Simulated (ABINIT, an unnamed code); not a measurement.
# K2PtC2 (P-3m1): G0W0 with ABINIT, start to end

Aim: the G0W0 gap of K2PtC2 (P-3m1) on LDA, step by step.

Program: ABINIT 10.8.3. Level of theory: LDA and many-body steps on it, plane waves. Results are calculated unless marked as measured.

### 1. The starting structure

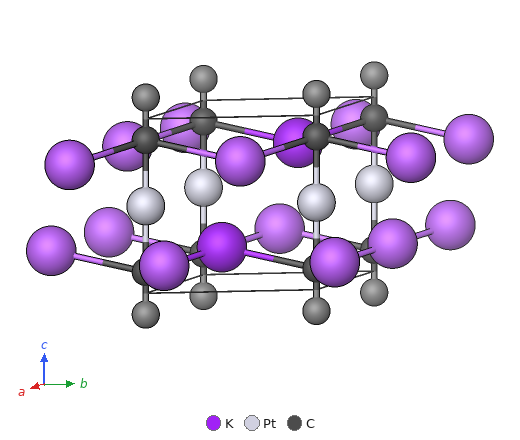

The cell as given, slightly off an axis (potassium purple, platinum light grey, carbon dark grey). Some periodic images of atoms are drawn too.

The cell and positions are those that the Materials Project relaxed with its own functionals (PBE, PBE+U or r2SCAN), kept fixed. Spin-orbit coupling is left out unless a step names it.

### 2. Ground state

This step: ABINIT 10.8.3; DFT, LDA, plane waves, norm-conserving pseudopotentials.

The ground-state density comes first.

Contents of run.abi:

```
acell 3*1.0 Angstrom
rprim 
  5.138339320813 -0.000000000003 0.000000000000
  -2.569169660404 4.449932385090 0.000000000000
  0.000000000000 0.000000000000 5.194543300000
ntypat 3
znucl 19 78 6
natom 5
typat 1 1 2 3 3
xred 
  0.333333333333 0.666666666667 0.778237730000
  0.666666666667 0.333333333333 0.221762270000
  0.000000000000 0.000000000000 0.500000000000
  0.000000000000 0.000000000000 0.877886530000
  0.000000000000 0.000000000000 0.122113470000
pp_dirpath "pseudos"
pseudos "K.upf, Pt.upf, C.upf"
ecut 37
ngkpt 6 6 4
nshiftk 1
shiftk 0 0 0
kptopt 1
chksymbreak 0
nband 28
occopt 1
tolvrs 1e-10
nstep 60
prtwf 0
optforces 0
optstress 0
indata_prefix "in"
outdata_prefix "out"
tmpdata_prefix "tmp"
```

The run is started by

```sh
$ OMP_NUM_THREADS=1 mpirun -n 4 abinit run.abi > log
```

Numbers of over 12 decimals in the logs are rounded to 6 here.

The log of the run:

```text
.Version 10.8.3 of ABINIT. v10.8.2 released Aug 2026.

 Symmetries : space group P-3 m 1 (#164); Bravais hP (primitive hexag.)
================================================================================
 Values of the parameters that define the memory need of the present run
     intxc =       0    ionmov =       0      iscf =       7    lmnmax =       8
     lnmax =       8     mgfft =      54  mpssoang =       4    mqgrid =    3001
     natom =       5  nloc_mem =       1    nspden =       1   nspinor =       1
    nsppol =       1      nsym =      12    n1xccc =    2501    ntypat =       3
    occopt =       1   xclevel =       1
-    mband =          28        mffmem =           1         mkmem =           6
       mpw =        8646          nfft =      157464          nkpt =          24
================================================================================
  Rough estimation (10% accuracy) of disk space for files :
================================================================================

--------------------------------------------------------------------------------
------------- Echo of variables that govern the present computation ------------
--------------------------------------------------------------------------------
 -outvars: echo values of preprocessed input variables --------
            acell      1.8897261259E+00  1.8897261259E+00  1.8897261259E+00 Bohr

      chksymbreak           0
             ecut      3.70000000E+01 Hartree
-          fftalg         312

              ixc       -1012
              kpt      0.00000000E+00  0.00000000E+00  0.00000000E+00
                       1.66666667E-01  0.00000000E+00  0.00000000E+00
                       3.33333333E-01  0.00000000E+00  0.00000000E+00
                       5.00000000E-01  0.00000000E+00  0.00000000E+00
                       1.66666667E-01  1.66666667E-01  0.00000000E+00
                       3.33333333E-01  1.66666667E-01  0.00000000E+00
                       3.33333333E-01  3.33333333E-01  0.00000000E+00
                       0.00000000E+00  0.00000000E+00  2.50000000E-01
                       1.66666667E-01  0.00000000E+00  2.50000000E-01
   [... 13 further rows ...]
                       3.33333333E-01  1.66666667E-01  5.00000000E-01
                       3.33333333E-01  3.33333333E-01  5.00000000E-01
         kptrlatt        6    0    0      0    6    0      0    0    4
          kptrlen      3.92650567E+01
P           mkmem           6
            natom           5
            nband          28
            ngfft          54      54      54
             nkpt          24
            nstep          60
             nsym          12
           ntypat           3
              occ      2.000000  2.000000  2.000000  2.000000  2.000000  2.000000
                       2.000000  2.000000  2.000000  2.000000  2.000000  2.000000
                       2.000000  2.000000  2.000000  2.000000  2.000000  2.000000
                       2.000000  2.000000  2.000000  2.000000  0.000000  0.000000
                       0.000000  0.000000  0.000000  0.000000
        optforces           0
        optstress           0
            prtwf           0
            rprim      5.1383393208E+00 -3.0000000000E-12  0.0000000000E+00
[...]
spgroup         164

           tolvrs      1.00000000E-10

             xred      3.3333333333E-01  6.6666666667E-01  7.7823773000E-01
[...]
znucl       19.00000   78.00000    6.00000

================================================================================

 chkinp: Checking input parameters for consistency.

================================================================================
== DATASET  1 ==================================================================
-   mpi_nproc: 4, omp_nthreads: 1 (-1 if OMP is not activated)

--- !DatasetInfo
iteration_state: {dtset: 1, }
dimensions: {natom: 5, nkpt: 24, mband: 28, nsppol: 1, nspinor: 1, nspden: 1, mpw: 8646, }
cutoff_energies: {ecut:  37.0, pawecutdg:  -1.0, }
electrons: {nelect:   4.40000000E+01, charge:   0.00000000E+00, occopt:   1.00000000E+00, tsmear:   1.00000000E-02, }

 Real(R)+Recip(G) space primitive vectors, cartesian coordinates (Bohr,Bohr^-1):
 R(1)=  9.7100541  0.0000000  0.0000000  G(1)=  0.1029860  0.0594590  0.0000000
 R(2)= -4.8550270  8.4091535  0.0000000  G(2)=  0.0000000  0.1189180  0.0000000
 R(3)=  0.0000000  0.0000000  9.8162642  G(3)=  0.0000000  0.0000000  0.1018717
 Unit cell volume ucvol=  8.0153071E+02 bohr^3
 Angles (23,13,12)=  9.00000000E+01  9.00000000E+01  1.20000000E+02 degrees

 getcut: wavevector=  0.0000  0.0000  0.0000  ngfft=  54  54  54
         ecut(hartree)=     37.000   => boxcut(ratio)=   2.00901

--- Pseudopotential description ------------------------------------------------
- K Generated using ONCVPSP code by D. R. Hamann
- 19.00000   9.00000  180309                  znucl, zion, pspdat
12 -1012 2 -1 2170                            pspcod,pspxc,lmax,lloc,mmax
     nproj     2     2     2     0
  pspatm : epsatm=    8.21740868
         --- l  ekb(1:nproj) -->
[...]
pspatm: atomic psp has been read  and splines computed

- Pt Generated using ONCVPSP code by D. R. Hamann
- 78.00000  18.00000  180309                  znucl, zion, pspdat
12 -1012 3 -1 1340                            pspcod,pspxc,lmax,lloc,mmax
     nproj     2     2     2     2
  pspatm : epsatm=   26.53268550
         --- l  ekb(1:nproj) -->
[...]
pspatm: atomic psp has been read  and splines computed

- C Generated using ONCVPSP code by D. R. Hamann
-  6.00000   4.00000  180309                  znucl, zion, pspdat
12 -1012 1 -1 1234                            pspcod,pspxc,lmax,lloc,mmax
     nproj     2     2     0     0
  pspatm : epsatm=    4.35103003
         --- l  ekb(1:nproj) -->
[...]
pspatm: atomic psp has been read  and splines computed

   2.27346077E+03                                ecore*ucvol(ha*bohr**3)
--------------------------------------------------------------------------------

_setup2: Arith. and geom. avg. npw (full set) are    8616.993    8616.979

================================================================================

--- !BeginCycle
iteration_state: {dtset: 1, }
solver: {iscf: 7, nstep: 60, nline: 4, wfoptalg: 0, }
tolerances: {tolvrs: 1.00E-10, }

     iter   Etot(hartree)      deltaE(h)  residm     vres2
 ETOT  1  -201.89721028784    -2.019E+02 1.492E-01 3.449E+03
 ETOT  2  -201.94068515047    -4.347E-02 2.629E-02 4.397E+03
 ETOT  3  -202.58522390312    -6.445E-01 1.072E-02 8.366E+01
 ETOT  4  -202.59386905044    -8.645E-03 4.957E-03 1.816E+01
 ETOT  5  -202.59379256443     7.649E-05 1.350E-03 1.296E+01
 ETOT  6  -202.59545805020    -1.665E-03 3.689E-03 1.703E+00
 ETOT  7  -202.59565072984    -1.927E-04 1.096E-03 7.460E-03
 ETOT  8  -202.59565111333    -3.835E-07 2.494E-03 2.923E-03
 ETOT  9  -202.59565147791    -3.646E-07 6.667E-04 2.197E-04
 ETOT 10  -202.59565150612    -2.820E-08 1.269E-03 1.753E-05
 ETOT 11  -202.59565150821    -2.086E-09 3.608E-04 8.974E-08
 ETOT 12  -202.59565150822    -1.492E-11 5.825E-04 4.021E-09
 ETOT 13  -202.59565150822     3.382E-12 1.980E-04 6.596E-10
 ETOT 14  -202.59565150823    -1.410E-11 2.636E-04 7.171E-11

 At SCF step   14       vres2   =  7.17E-11 < tolvrs=  1.00E-10 =>converged.

--- !ResultsGS
iteration_state: {dtset: 1, }
comment   : Summary of ground state results
lattice_vectors:
- [  9.7100541,  -0.0000000,   0.0000000, ]
- [ -4.8550270,   8.4091535,   0.0000000, ]
- [  0.0000000,   0.0000000,   9.8162642, ]
lattice_lengths: [   9.71005,    9.71005,    9.81626, ]
lattice_angles: [ 90.000,  90.000, 120.000, ] # degrees, (23, 13, 12)
lattice_volume:   8.0153071E+02
convergence: {deltae: -1.410E-11, res2:  7.171E-11, residm:  2.636E-04, diffor:  0.000E+00, }
etotal    :  -2.02595652E+02
entropy   :   0.00000000E+00
fermie    :   1.39734796E-01
cartesian_stress_tensor: null
pressure_GPa: null
xred      :
- [  3.3333E-01,   6.6667E-01,   7.7824E-01,  K]
- [  6.6667E-01,   3.3333E-01,   2.2176E-01,  K]
- [  0.0000E+00,   0.0000E+00,   5.0000E-01, Pt]
- [  0.0000E+00,   0.0000E+00,   8.7789E-01,  C]
- [  0.0000E+00,   0.0000E+00,   1.2211E-01,  C]
cartesian_forces: null
force_length_stats: {min: null, max: null, mean: null, }

 Integrated electronic density in atomic spheres:
 ------------------------------------------------
 Atom  Sphere_radius  Integrated_density
[...]
================================================================================

 ----iterations are completed or convergence reached----

 Mean square residual over all n,k,spin=   30.708E-07; max=  26.356E-05
 reduced coordinates (array xred) for    5 atoms
       0.333333333333      0.666666666667      0.778237730000
       0.666666666667      0.333333333333      0.221762270000
       0.000000000000      0.000000000000      0.500000000000
       0.000000000000      0.000000000000      0.877886530000
       0.000000000000      0.000000000000      0.122113470000
 rms dE/dt=  0.0000E+00; max dE/dt=  0.0000E+00; dE/dt below (all hartree)
    1       0.000000000000      0.000000000000      0.000000000000
    2       0.000000000000      0.000000000000      0.000000000000
    3       0.000000000000      0.000000000000      0.000000000000
    4       0.000000000000      0.000000000000      0.000000000000
    5       0.000000000000      0.000000000000      0.000000000000

 cartesian coordinates (angstrom) at end:
    1      1.67e-12     2.966622     4.042590
    2      2.569170     1.483311     1.151954
    3      0.000000     0.000000     2.597272
    4      0.000000     0.000000     4.560220
    5      0.000000     0.000000     0.634324
 length scales=  1.889726125908  1.889726125908  1.889726125908 bohr
              =  1.000000000000  1.000000000000  1.000000000000 angstroms
 prteigrs : about to open file out_EIG
 Fermi (or HOMO) energy (hartree) =   0.13973   Average Vxc (hartree)=  -0.32814
 Eigenvalues (hartree) for nkpt=  24  k points:
 kpt#   1, nband= 28, wtk=  0.00694, kpt=  0.0000  0.0000  0.0000 (reduced coord)
  -3.43881   -1.76638   -1.74359   -1.74359   -0.95925   -0.95741   -0.37021   -0.36193
  -0.36193   -0.35740   -0.35685   -0.35685   -0.35187   -0.09958   -0.05200    0.03252
   0.03252    0.04589    0.04589    0.04991    0.08626    0.08626    0.26745    0.28571
   0.32924    0.32924    0.33186    0.33186
 prteigrs : prtvol=0 or 1, do not print more k-points.

--- !EnergyTerms
iteration_state     : {dtset: 1, }
comment             : Components of total free energy in Hartree
kinetic             :  6.58850473835039E+01
hartree             :  6.16777857964372E+01
xc                  : -4.02681564259128E+01
Ewald energy        : -1.11243139673644E+02
psp_core            :  2.83639883960291E+00
local_psp           : -1.97438714479734E+02
non_local_psp       :  1.59551270515157E+01
total_energy        : -2.02595651508231E+02
total_energy_eV     : -5.51290852494663E+03
band_energy         : -2.56345729027360E+01

== END DATASET(S) ==============================================================
================================================================================

 -outvars: echo values of variables after computation  --------
           etotal     -2.0259565151E+02
            nband          28
             nkpt          24
          spgroup         164
 [... the other variables as echoed above ...]

 Calculation completed.
```

The job ended after 69 s (4 MPI ranks of Arm Neoverse V2, shared host; peak memory 0.46 GiB).

This step gave:

```
total energy               : -5512.9085 eV
gap                        : 0.8231 eV
k of the valence top       : 0, 0, 0.5
k of the conduction bottom : 0.5, 0, 0.5
least direct gap           : 0.8615 eV
```

The gap is indirect, with the least direct gap 0.04 eV higher.

### 3. Empty states on the mesh, 3×3×2 mesh, 88 bands

The sums over transitions need many empty states on a uniform mesh; this step solves for them.

Edit run.abi of step 2 so:

```diff
@@ -18,3 +18,3 @@
 ecut 37
-ngkpt 6 6 4
+ngkpt 3 3 2
 nshiftk 1
@@ -23,9 +23,10 @@
 chksymbreak 0
-nband 28
-occopt 1
-tolvrs 1e-10
+iscf -2
+irdden 1
+istwfk *1
+nband 88
+nbdbuf 8
+tolwfr 1e-09
 nstep 60
-prtwf 0
-optforces 0
-optstress 0
+prtvol 0
 indata_prefix "in"
```

The log of the run:

```text
.Version 10.8.3 of ABINIT. v10.8.2 released Aug 2026.

 Symmetries : space group P-3 m 1 (#164); Bravais hP (primitive hexag.)
[... echo of the input left out ...]
== DATASET  1 ==================================================================
-   mpi_nproc: 4, omp_nthreads: 1 (-1 if OMP is not activated)

--- !DatasetInfo
iteration_state: {dtset: 1, }
dimensions: {natom: 5, nkpt: 6, mband: 88, nsppol: 1, nspinor: 1, nspden: 1, mpw: 8625, }
cutoff_energies: {ecut:  37.0, pawecutdg:  -1.0, }
electrons: {nelect:   4.40000000E+01, charge:   0.00000000E+00, occopt:   1.00000000E+00, tsmear:   1.00000000E-02, }

 Real(R)+Recip(G) space primitive vectors, cartesian coordinates (Bohr,Bohr^-1):
 R(1)=  9.7100541  0.0000000  0.0000000  G(1)=  0.1029860  0.0594590  0.0000000
 R(2)= -4.8550270  8.4091535  0.0000000  G(2)=  0.0000000  0.1189180  0.0000000
 R(3)=  0.0000000  0.0000000  9.8162642  G(3)=  0.0000000  0.0000000  0.1018717
 Unit cell volume ucvol=  8.0153071E+02 bohr^3
 Angles (23,13,12)=  9.00000000E+01  9.00000000E+01  1.20000000E+02 degrees

 getcut: wavevector=  0.0000  0.0000  0.0000  ngfft=  54  54  54
         ecut(hartree)=     37.000   => boxcut(ratio)=   2.00901

--- Pseudopotential description ------------------------------------------------
- K Generated using ONCVPSP code by D. R. Hamann
- 19.00000   9.00000  180309                  znucl, zion, pspdat
12 -1012 2 -1 2170                            pspcod,pspxc,lmax,lloc,mmax
     nproj     2     2     2     0
  pspatm : epsatm=    8.21740868
         --- l  ekb(1:nproj) -->
             0   10.940065    0.829722
             1    4.437415    0.568178
             2   -3.386874   -1.066382
 pspatm: atomic psp has been read  and splines computed

- Pt Generated using ONCVPSP code by D. R. Hamann
- 78.00000  18.00000  180309                  znucl, zion, pspdat
12 -1012 3 -1 1340                            pspcod,pspxc,lmax,lloc,mmax
     nproj     2     2     2     2
  pspatm : epsatm=   26.53268550
         --- l  ekb(1:nproj) -->
[...]
pspatm: atomic psp has been read  and splines computed

- C Generated using ONCVPSP code by D. R. Hamann
-  6.00000   4.00000  180309                  znucl, zion, pspdat
12 -1012 1 -1 1234                            pspcod,pspxc,lmax,lloc,mmax
     nproj     2     2     0     0
  pspatm : epsatm=    4.35103003
         --- l  ekb(1:nproj) -->
[...]
pspatm: atomic psp has been read  and splines computed

--------------------------------------------------------------------------------

================================================================================
 prteigrs : about to open file out_EIG
 Non-SCF case, kpt    1 (  0.00000  0.00000  0.00000), residuals and eigenvalues=
  6.82E-10  6.40E-10  3.74E-10  8.47E-10  1.05E-10  1.36E-10  2.41E-10  2.74E-10
  5.42E-10  2.63E-10  2.70E-10  8.91E-10  6.58E-10  5.68E-10  5.46E-10  3.16E-10
  4.51E-10  1.84E-10  5.13E-10  3.80E-10  3.76E-10  8.69E-10  5.65E-10  6.80E-10
[...]
-3.4388E+00 -1.7664E+00 -1.7436E+00 -1.7436E+00 -9.5925E-01 -9.5741E-01
 -3.7021E-01 -3.6193E-01 -3.6193E-01 -3.5740E-01 -3.5685E-01 -3.5685E-01
 -3.5187E-01 -9.9579E-02 -5.2002E-02  3.2518E-02  3.2518E-02  4.5887E-02
[...]
1.0972E+00  1.0972E+00  1.1324E+00  1.1521E+00  1.1601E+00  1.1601E+00
  1.1882E+00  1.1882E+00  1.2419E+00  1.2508E+00  1.2508E+00  1.2656E+00
  1.2656E+00  1.3516E+00  1.3531E+00  1.3717E+00
 prteigrs : prtvol=0 or 1, do not print more k-points.

--- !ResultsGS
iteration_state: {dtset: 1, }
comment   : Summary of ground state results
lattice_vectors:
- [  9.7100541,  -0.0000000,   0.0000000, ]
- [ -4.8550270,   8.4091535,   0.0000000, ]
- [  0.0000000,   0.0000000,   9.8162642, ]
lattice_lengths: [   9.71005,    9.71005,    9.81626, ]
lattice_angles: [ 90.000,  90.000, 120.000, ] # degrees, (23, 13, 12)
lattice_volume:   8.0153071E+02
convergence: {deltae:  0.000E+00, res2:  0.000E+00, residm:  9.973E-10, diffor:  0.000E+00, }
etotal    :  -2.02595652E+02
entropy   :   0.00000000E+00
fermie    :   1.39734796E-01
cartesian_stress_tensor: null
pressure_GPa: null
xred      :
- [  3.3333E-01,   6.6667E-01,   7.7824E-01,  K]
- [  6.6667E-01,   3.3333E-01,   2.2176E-01,  K]
- [  0.0000E+00,   0.0000E+00,   5.0000E-01, Pt]
- [  0.0000E+00,   0.0000E+00,   8.7789E-01,  C]
- [  0.0000E+00,   0.0000E+00,   1.2211E-01,  C]
cartesian_forces: null
force_length_stats: {min: null, max: null, mean: null, }

 Integrated electronic density in atomic spheres:
 ------------------------------------------------
 Atom  Sphere_radius  Integrated_density
[...]
================================================================================

 ----iterations are completed or convergence reached----

 Mean square residual over all n,k,spin=   51.381E-11; max=  99.727E-11
 reduced coordinates (array xred) for    5 atoms
[...]
0.000000000000      0.000000000000      0.877886530000
       0.000000000000      0.000000000000      0.122113470000

 cartesian coordinates (angstrom) at end:
    1      1.67e-12     2.966622     4.042590
    2      2.569170     1.483311     1.151954
    3      0.000000     0.000000     2.597272
    4      0.000000     0.000000     4.560220
    5      0.000000     0.000000     0.634324
 length scales=  1.889726125908  1.889726125908  1.889726125908 bohr
              =  1.000000000000  1.000000000000  1.000000000000 angstroms
 prteigrs : about to open file out_EIG
 Eigenvalues (hartree) for nkpt=   6  k points:
 kpt#   1, nband= 88, wtk=  0.05556, kpt=  0.0000  0.0000  0.0000 (reduced coord)
[...]
1.09723    1.09723    1.13242    1.15208    1.16009    1.16009    1.18823    1.18823
   1.24192    1.25077    1.25077    1.26557    1.26557    1.35156    1.35312    1.37167
 prteigrs : prtvol=0 or 1, do not print more k-points.

== END DATASET(S) ==============================================================
================================================================================

 -outvars: echo values of variables after computation  --------
            nband          88
             nkpt           6
          spgroup         164
 [... the other variables as echoed above ...]

 Calculation completed.
```

Run time: 43 s. Hardware: 4 MPI ranks; peak memory 0.38 GiB; 2.8 min of CPU time.

This step gave:

```yaml
gap: 1.142 eV
k_of_the_valence_top: 0, 0, 0.5
k_of_the_conduction_bottom: 0.3333, 0, 0.5
least_direct_gap: 1.171 eV
k_points_computed: 6
lowest_point_of_the_top_converged_band_above_the_valence_top: 28.53 eV
```

On this mesh the gap is 1.142 eV. The earlier step found 0.823 eV, so this mesh misses an edge.

(Continued in part 2 of 2.)

[Paths, hosts, dates, memory and timing lines, banners, echoed tables and standing remarks are left out of the program output.]

[Logs are printed without paths, hosts, clocks, repeated set-up lines and the standing remarks that a program may print on its own settings, such as how far it seeks lower states.]

[Runs of the session that timed out or met a known fault of the program may be left out.]

[Hosts, paths, dates, database ids (printed as entryN), source tags and the programs' standing remarks are cut or masked in the printed files.]

[G0W0 gaps are taken among the corrected bands and points alone; a level outside them can change the order at an edge.]

[Where the unnamed code stands beside ABINIT at settings called matched, ABINIT's density can come from a denser mesh and the files from another edition; pairs whose starting gaps differed by over 0.03 eV were left out, so agreement reads better than it is.]
